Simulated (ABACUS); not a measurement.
Al: band-structure run

The run: band-structure run of Al (Fm-3m, 1 atom in the cell). Method and program: Kohn-Sham DFT of a periodic cell, PBE, PseudoDojo NC SR 0.4.1 PBE standard, no spin polarisation (ABACUS 3.10.1).

The structure derives from an entry of the Crystallography Open Database. It belongs to a series of runs on one base structure; here: bands on the converged density.

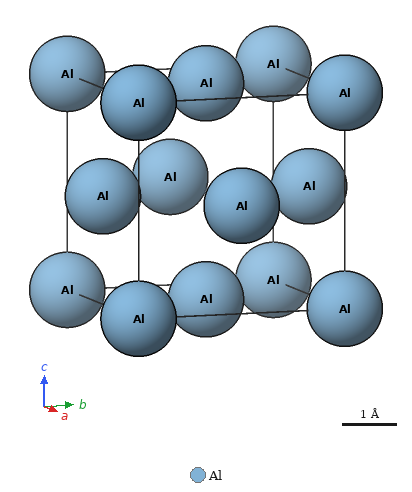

*The input geometry (spheres-only view of the cell 4 times as large as that of the calculation, set on its symmetry axes, seen slightly off an axis).*

## The input
```
INPUT_PARAMETERS
suffix              Al
calculation         nscf
basis_type          pw
pseudo_dir          ./
symmetry            -1
dft_functional      pbe
ecutwfc             41.0
pseudo_rcut         10
nspin               1
nbands              12
ks_solver           dav
smearing_method     fd
smearing_sigma      0.00367493
scf_thr             1e-08
scf_nmax            100
mixing_type         broyden
mixing_beta         0.7
init_chg            file
pw_diag_thr         1e-07
out_band            1
kpar                4
```

## File STRU
```
ATOMIC_SPECIES
Al 26.9815 Al.upf

LATTICE_CONSTANT
1.8897261246

LATTICE_VECTORS
0.0000000000 2.0248050000 2.0248050000
2.0248050000 0.0000000000 2.0248050000
2.0248050000 2.0248050000 0.0000000000

ATOMIC_POSITIONS
Direct

Al
0.0
1
0.0000000000 0.0000000000 0.0000000000 1 1 1
```

## File KPT
```
K_POINTS
12
Line
0.00000000 0.00000000 0.00000000 10 // G
0.50000000 0.00000000 0.50000000 10 // X
0.50000000 0.25000000 0.75000000 10 // W
0.37500000 0.37500000 0.75000000 10 // K
0.00000000 0.00000000 0.00000000 10 // G
0.50000000 0.50000000 0.50000000 10 // L
0.62500000 0.25000000 0.62500000 10 // U
0.50000000 0.25000000 0.75000000 10 // W
0.50000000 0.50000000 0.50000000 10 // L
0.37500000 0.37500000 0.75000000 1 // K
0.62500000 0.25000000 0.62500000 10 // U
0.50000000 0.00000000 0.50000000 1 // X
```

Machine: 4 threads of Intel Xeon @ 2.50GHz (Skylake/Cascade Lake), 16 GiB of memory available, shared host.

Launched with:
```bash
OMP_NUM_THREADS=1 mpirun -np 4 abacus > log
```

## The program's output
```
ABACUS v3.10.1

               Atomic-orbital Based Ab-initio Computation at UStc

 ------------------------------------------------------------------------------------

 READING GENERAL INFORMATION
                           global_out_dir = OUT.Al/
                           global_in_card = INPUT
                               pseudo_dir = ./
                              orbital_dir =
                                    DSIZE = 4
                                    GSIZE = 1

 READING UNITCELL INFORMATION
                                    ntype = 1
                  lattice constant (Bohr) = 1.88973
              lattice constant (Angstrom) = 1

 READING ATOM TYPE 1
                               atom label = Al
                      L=0, number of zeta = 1
                      L=1, number of zeta = 1
                      L=2, number of zeta = 1
             number of atom for this type = 1

                        TOTAL ATOM NUMBER = 1
DIRECT COORDINATES
    atom                   x                   y                   z     mag                  vx                  vy                  vz
taud_Al1            0.0000000000        0.0000000000        0.0000000000  0.0000        0.0000000000        0.0000000000        0.0000000000

                          Volume (Bohr^3) = 112.041
                             Volume (A^3) = 16.6027

 Lattice vectors: (Cartesian coordinate: in unit of a_0)
                   +0            +2.02481            +2.02481
             +2.02481                  +0            +2.02481
             +2.02481            +2.02481                  +0
 Reciprocal vectors: (Cartesian coordinate: in unit of 2 pi/a_0)
            -0.246937           +0.246937           +0.246937
            +0.246937           -0.246937           +0.246937
            +0.246937           +0.246937           -0.246937
 The esolver type has been set to : ksdft_pw

                PAO radial cut off (Bohr) = 10

 Read in pseudopotential file is Al.upf
                     pseudopotential type = NC
          exchange-correlation functional = PBE
                 nonlocal core correction = 1
                        valence electrons = 3
                                     lmax = 2
                           number of zeta = 2
                     number of projectors = 6
                           L of projector = 0
                           L of projector = 0
                           L of projector = 1
                           L of projector = 1
                           L of projector = 2
                           L of projector = 2
     initial pseudo atomic orbital number = 4

 SETUP THE ELECTRONS NUMBER
            electron number of element Al = 3
      total electron number of element Al = 3
            AUTOSET number of electrons:  = 3
                           occupied bands = 2
                                   NBANDS = 12
                                   NLOCAL = 9

 SETUP THE PLANE WAVE BASIS
 energy cutoff for charge/potential (unit:Ry) = 164
            fft grid for charge/potential = [ 24, 24, 24 ]
                        fft grid division = [ 1, 1, 1 ]
        big fft grid for charge/potential = [ 24, 24, 24 ]
                                     nbxx = 13824
                                     nrxx = 13824

 SETUP PLANE WAVES FOR CHARGE/POTENTIAL
                    number of plane waves = 3943
                         number of sticks = 337

 PARALLEL PW FOR CHARGE/POTENTIAL
     PROC   COLUMNS(POT)             PW
        1            337           3943
 --------------- sum -------------------
        1            337           3943
                            number of |g| = 83
                                  max |g| = 14.8177
                                  min |g| = 0

----------- Double Check Mixing Parameters Begin ------------
mixing_type: broyden
mixing_beta: 0.7
mixing_gg0: 1
mixing_gg0_min: 0.1
mixing_ndim: 8
----------- Double Check Mixing Parameters End ------------

 SETUP K-POINTS
                                    nspin = 1
                                   nkstot = 102
K-POINTS DIRECT COORDINATES
 KPOINTS    DIRECT_X    DIRECT_Y    DIRECT_Z  WEIGHT
       1  0.00000000  0.00000000  0.00000000  1.0000
       2  0.05000000  0.00000000  0.05000000  1.0000
       3  0.10000000  0.00000000  0.10000000  1.0000
       4  0.15000000  0.00000000  0.15000000  1.0000
       5  0.20000000  0.00000000  0.20000000  1.0000
       6  0.25000000  0.00000000  0.25000000  1.0000
       7  0.30000000  0.00000000  0.30000000  1.0000
       8  0.35000000  0.00000000  0.35000000  1.0000
       9  0.40000000  0.00000000  0.40000000  1.0000
      10  0.45000000  0.00000000  0.45000000  1.0000
      11  0.50000000  0.00000000  0.50000000  1.0000
      12  0.50000000  0.02500000  0.52500000  1.0000
      13  0.50000000  0.05000000  0.55000000  1.0000
      14  0.50000000  0.07500000  0.57500000  1.0000
      15  0.50000000  0.10000000  0.60000000  1.0000
      16  0.50000000  0.12500000  0.62500000  1.0000
      17  0.50000000  0.15000000  0.65000000  1.0000
      18  0.50000000  0.17500000  0.67500000  1.0000
      19  0.50000000  0.20000000  0.70000000  1.0000
      20  0.50000000  0.22500000  0.72500000  1.0000
      21  0.50000000  0.25000000  0.75000000  1.0000
      22  0.48750000  0.26250000  0.75000000  1.0000
      23  0.47500000  0.27500000  0.75000000  1.0000
      24  0.46250000  0.28750000  0.75000000  1.0000
      25  0.45000000  0.30000000  0.75000000  1.0000
      26  0.43750000  0.31250000  0.75000000  1.0000
      27  0.42500000  0.32500000  0.75000000  1.0000
      28  0.41250000  0.33750000  0.75000000  1.0000
      29  0.40000000  0.35000000  0.75000000  1.0000
      30  0.38750000  0.36250000  0.75000000  1.0000
[... 72 further k points ...]

           k-point number in this process = 26
       minimum distributed K point number = 25

[... K-POINTS CARTESIAN COORDINATES: 26 rows ...]

[... K-POINTS DIRECT COORDINATES: 26 rows ...]

 SETUP PLANE WAVES FOR WAVE FUNCTIONS
     energy cutoff for wavefunc (unit:Ry) = 41
              fft grid for wave functions = [ 24, 24, 24 ]
                    number of plane waves = 725
                         number of sticks = 109

 PARALLEL PW FOR WAVE FUNCTIONS
     PROC   COLUMNS(POT)             PW
        1            109            725
 --------------- sum -------------------
        1            109            725

 SETUP NONLOCAL PSEUDOPOTENTIALS IN PLANE WAVE BASIS
 Al non-local projectors:
 projector 1 L=0
 projector 2 L=0
 projector 3 L=1
 projector 4 L=1
 projector 5 L=2
 projector 6 L=2
      TOTAL NUMBER OF NONLOCAL PROJECTORS = 18

 Init Non-Local PseudoPotential table :
 Init Non-Local-Pseudopotential done.

                                     npwx = 531

 Make real space PAO into reciprocal space.
       max mesh points in Pseudopotential = 1001
     dq(describe PAO in reciprocal space) = 0.01
                                    max q = 773

 number of pseudo atomic orbitals for Al is 2
WARNING: norm of atomic wavefunction # 1 of atomic type Al is 0.99999, renormalized
WARNING: norm of atomic wavefunction # 2 of atomic type Al is 0.998797, renormalized

 -------------------------------------------
 NONSELF-CONSISTENT
 -------------------------------------------
                                 init_chg = file
 try to read charge from file
 Read in the charge density: OUT.Al//Al-CHARGE-DENSITY.restart

 PW ALGORITHM --------------- ION=   1  ELEC=   1--------------------------------
 k(1/102) Iter steps (avg)=12 threshold=1e-07
 k(2/102) Iter steps (avg)=12 threshold=1e-07
 k(3/102) Iter steps (avg)=12 threshold=1e-07
 k(4/102) Iter steps (avg)=13 threshold=1e-07
 k(5/102) Iter steps (avg)=14 threshold=1e-07
 k(6/102) Iter steps (avg)=19 threshold=1e-07
 k(7/102) Iter steps (avg)=21 threshold=1e-07
 k(8/102) Iter steps (avg)=28 threshold=1e-07
 k(9/102) Iter steps (avg)=22 threshold=1e-07
 k(10/102) Iter steps (avg)=25 threshold=1e-07
 k(11/102) Iter steps (avg)=23 threshold=1e-07
 k(12/102) Iter steps (avg)=22 threshold=1e-07
 k(13/102) Iter steps (avg)=23 threshold=1e-07
 k(14/102) Iter steps (avg)=23 threshold=1e-07
 k(15/102) Iter steps (avg)=22 threshold=1e-07
 k(16/102) Iter steps (avg)=24 threshold=1e-07
 k(17/102) Iter steps (avg)=24 threshold=1e-07
 k(18/102) Iter steps (avg)=27 threshold=1e-07
 k(19/102) Iter steps (avg)=29 threshold=1e-07
 k(20/102) Iter steps (avg)=25 threshold=1e-07
 k(21/102) Iter steps (avg)=26 threshold=1e-07
 k(22/102) Iter steps (avg)=25 threshold=1e-07
 k(23/102) Iter steps (avg)=27 threshold=1e-07
 k(24/102) Iter steps (avg)=24 threshold=1e-07
 k(25/102) Iter steps (avg)=22 threshold=1e-07
 k(26/102) Iter steps (avg)=18 threshold=1e-07
[... levels at 26 k points of this process ...]

 Density error is 0.00000000000
                          Error Threshold = 1.00000000000e-07
----------------------------------------------------------
     Energy           Rydberg                 eV
----------------------------------------------------------
 E_KohnSham     -4.4839282162        -61.0069731630
 E_KS(sigma->0) -4.4835552818        -61.0018991309
 E_Harris       -4.4839282162        -61.0069731630
 E_band         0.9141299361         12.4373758427
 E_one_elec     3.0650092806         41.7015906387
 E_Hartree      0.0074207313         0.1009642286
 E_xc           -2.1635274237        -29.4363007413
 E_Ewald        -5.3920849356        -73.3630792248
 E_entropy(-TS) -0.0007458687        -0.0101480642
 E_descf        0.0000000000         0.0000000000
 E_exx          0.0000000000         0.0000000000
 E_Fermi        0.4943993833         6.7266487000
----------------------------------------------------------

 charge density convergence is achieved
 final etot is -61.006973163 eV
 EFERMI = 6.7266487000 eV

 STATE ENERGY(eV) AND OCCUPATIONS    NSPIN == 1
 1/26 kpoint (Cartesian) = 0.0000 0.0000 0.0000 (531 pws)
       1       -3.22898      0.0196078
       2        20.4438        0.00000
       3        20.4438        0.00000
       4        20.4438        0.00000
       5        21.8731        0.00000
       6        21.8731        0.00000
       7        21.8731        0.00000
       8        24.3005        0.00000
       9        27.1807        0.00000
      10        27.1807        0.00000
      11        30.0535        0.00000
      12        32.4207        0.00000

 2/26 kpoint (Cartesian) = 0.0000 0.024694 0.0000 (531 pws)
       1       -3.13875      0.0196078
       2        19.5468        0.00000
       3        19.5468        0.00000
       4        19.8111        0.00000
       5        21.6552        0.00000
       6        22.9012        0.00000
       7        22.9012        0.00000
       8        25.1133        0.00000
       9        26.0597        0.00000
      10        27.2640        0.00000
      11        30.0301        0.00000
      12        32.5243        0.00000

 3/26 kpoint (Cartesian) = 0.0000 0.049387 0.0000 (515 pws)
       1       -2.86838      0.0196078
       2        18.3147        0.00000
       3        18.3147        0.00000
       4        18.6148        0.00000
       5        21.0911        0.00000
       6        23.7252        0.00000
       7        24.5181        0.00000
       8        24.5181        0.00000
       9        26.8498        0.00000
      10        27.5130        0.00000
      11        30.6203        0.00000
      12        32.8440        0.00000

 4/26 kpoint (Cartesian) = 0.0000 0.074081 0.0000 (504 pws)
       1       -2.41888      0.0196078
       2        17.1831        0.00000
       3        17.1831        0.00000
       4        17.3957        0.00000
       5        20.3421        0.00000
       6        21.1495        0.00000
       7        26.2544        0.00000
       8        26.2544        0.00000
       9        27.9255        0.00000
      10        28.9686        0.00000
      11        31.6225        0.00000
      12        33.4082        0.00000

 5/26 kpoint (Cartesian) = 0.0000 0.098775 0.0000 (496 pws)
       1       -1.79193      0.0196078
       2        16.1912    1.21515e-84
       3        16.1912    1.21515e-84
       4        16.2884    1.73792e-85
       5        18.5711        0.00000
       6        19.5621        0.00000
       7        28.0056        0.00000
       8        28.0056        0.00000
       9        28.4949        0.00000
      10        31.3340        0.00000
      11        32.8462        0.00000
      12        34.2697        0.00000

 6/26 kpoint (Cartesian) = 0.0000 0.12347 0.0000 (504 pws)
       1      -0.989949      0.0196078
       2        15.3318    3.54103e-77
       3        15.3483    2.54356e-77
       4        15.3483    2.54356e-77
       5        16.0921    8.82079e-84
       6        18.8060        0.00000
       7        29.2118        0.00000
       8        29.6679        0.00000
       9        29.6679        0.00000
      10        33.9053        0.00000
      11        34.2096        0.00000
      12        35.5032        0.00000

[... levels at 20 further k points ...]

 --------------------------------------------
 !FINAL_ETOT_IS -61.00697316302767 eV
 --------------------------------------------

 Output bands in file: OUT.Al/BANDS_1.dat
```

## Standard output
```
ABACUS v3.10.1

               Atomic-orbital Based Ab-initio Computation at UStc

 UNIFORM GRID DIM        : 24 * 24 * 24
 UNIFORM GRID DIM(BIG)   : 24 * 24 * 24
 ---------------------------------------------------------
 ---------------------------------------------------------
 SPIN    KPOINTS         PROCESSORS  THREADS
 1       102             4           4
 ---------------------------------------------------------
 Use plane wave basis
 ---------------------------------------------------------
 ELEMENT NATOM       XC
 Al      1
 ---------------------------------------------------------
 Initial plane wave basis and FFT box
 ---------------------------------------------------------
 -------------------------------------------
 NONSELF-CONSISTENT :
 -------------------------------------------
 START CHARGE      : file
 ITER       ETOT/eV          EDIFF/eV         DRHO     TIME/s
 DA1     -6.10069732e+01   0.00000000e+00   0.0000e+00   1.44
```

## Results in brief

- outcome: converged
- space group (tolerance 0.01 Å): Fm-3m (225)
- electrons treated: 3
- Fermi energy of the self-consistent step: 7.837 eV
- wall time: 1.8 s (CPU time 6.8 s)
- peak memory: 0.36 GiB
